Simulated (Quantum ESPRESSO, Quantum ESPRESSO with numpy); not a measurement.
# CsH: |S| of electrons against n = N_ionised, fitted and tested on a withheld row

System: CsH, 1 Cs and 1 H in the cell, space group Pm-3m. Cell as run: a = 3.630, b = 3.630, c = 3.630 Å, angles 90.0, 90.0, 90.0°, 2 atoms. From the study “What limits the mobility in CsH”.

Method: DFT LDA, scalar-relativistic, plane waves, GBRV ultrasoft pseudopotentials (Quantum ESPRESSO 7.5). Settings shared by all rows: cutoff 40 Ry, fixed occupations. The relaxation-time mobilities include in-scattering, computed again from the inputs after a first pass without it. The continuum model cannot tell whether a carrier traps itself on a few atoms, as holes do in many halides and oxides. Two models stand side by side: the polaron model dresses the carrier and counts polar modes alone, while the relaxation-time model keeps the bare mass and adds acoustic and impurity scattering, so their mobilities need not agree. Hellwarth's formula also reads low where kT is well under the phonon energy, by about 3kT/2ħω. These are closed-form models on parabolic, isotropic bands, good for trends.

Parabolic valleys; elastic rates added, polar scattering with in-scattering (Rode's ladder).

Computed values, one withheld:

| n = N_ionised (cm⁻³) | \|S\| of electrons (μV/K) |
| --- | --- |
| 1.000e15 | 1058 |
| 1.000e16 | 860 |
| 1.000e17 | ? |
| 1.000e18 | 477 |
| 1.000e19 | 282 |
| 1.000e20 | 101 |

Choose a law, fit it, and give the withheld |S| of electrons (n = N_ionised = 1.000e17 cm⁻³).

**Law.** For a non-degenerate semiconductor the Seebeck coefficient moves by (k/e) ln 10 = 198 μV/K for each decade of carriers, a straight line in log10 n. Only rows with |S| over 200 μV/K (a picked bound, near the onset of degeneracy) and past any maximum of |S| are used. In symbols, S = c0 + c1 log10 n, with |S| of electrons in μV/K.

**Fit.** Least squares on 4 rows: the means are 17 for log10 n and 669.25 for the value; the sums about the means are Sxx = 10 and Sxy = -1935. So c1 = Sxy/Sxx = -193.5 and c0 = 669.25 − c1 × 17 = 3958.75.

| n = N_ionised (cm⁻³) | log10 n | computed | fit | computed − fit |
| --- | --- | --- | --- | --- |
| 1.000e15 | 15 | 1058 | 1056.2 | 1.8 |
| 1.000e16 | 16 | 860 | 862.8 | -2.8 |
| 1.000e18 | 18 | 477 | 475.8 | 1.2 |
| 1.000e19 | 19 | 282 | 282.2 | -0.2 |

The slope is -194 μV/K a decade, 98 % of the non-degenerate 198.

**Prediction.** At n = N_ionised = 1.000e17 cm⁻³, log10 n = 17, so the law predicts 669.2 μV/K. The computed value is 666 μV/K, 3.2 below the prediction (0.5 % of it). The row lies between fitted rows, so this is an interpolation. The miss is 1.9 times the rms residual of the fit, 1.8.

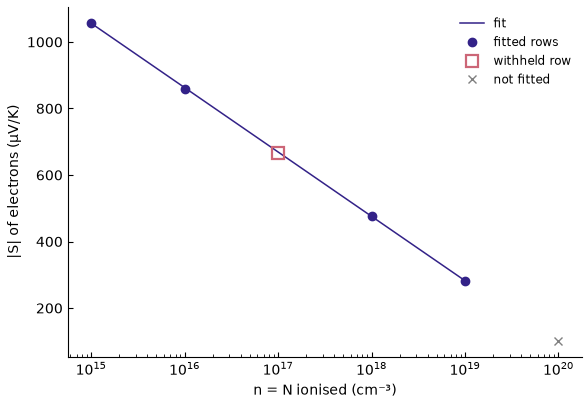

The rows, the fitted law and the withheld row.

Wall times in the study that this comes from, which may hold more runs than are used here (LDA, CsH, 2 atoms, cutoff 40 Ry), on shared hosts:

| program | run | k-mesh | dense mesh | hardware | runs | wall time |
| --- | --- | --- | --- | --- | --- | --- |
| Quantum ESPRESSO's pw.x | SCF | 6×6×6 | – | 4 MPI ranks of Arm Neoverse V1 | 8 | 1.9 to 2.7 s each |
| Quantum ESPRESSO's pw.x | cell relaxation | 6×6×6 | – | 4 MPI ranks of Arm Neoverse V1 | 1 | 11 s |
| Quantum ESPRESSO's pw.x | states at fixed density | 18×18×18 | 18×18×18 | 4 MPI ranks of Arm Neoverse V1 | 1 | 22 s |
| Quantum ESPRESSO's pw.x | bands at fixed density | – | – | 4 MPI ranks of Arm Neoverse V1 | 8 | 1.3 to 23 s each |
| Quantum ESPRESSO's ph.x | phonons by linear response | 6×6×6 | – | 4 MPI ranks of Arm Neoverse V1 | 1 | 18 s |
| Quantum ESPRESSO's dynmat.x | zone-centre modes, IR and Raman | 6×6×6 | – | 1 thread of Arm Neoverse V1 | 2 | 0.47 s each |

Each time is that of one step. Some steps read the files of earlier runs, which need not all be listed here.

[Hosts, paths, dates, database ids (printed as entryN), source tags and the programs' standing remarks are cut or masked in the printed files.]
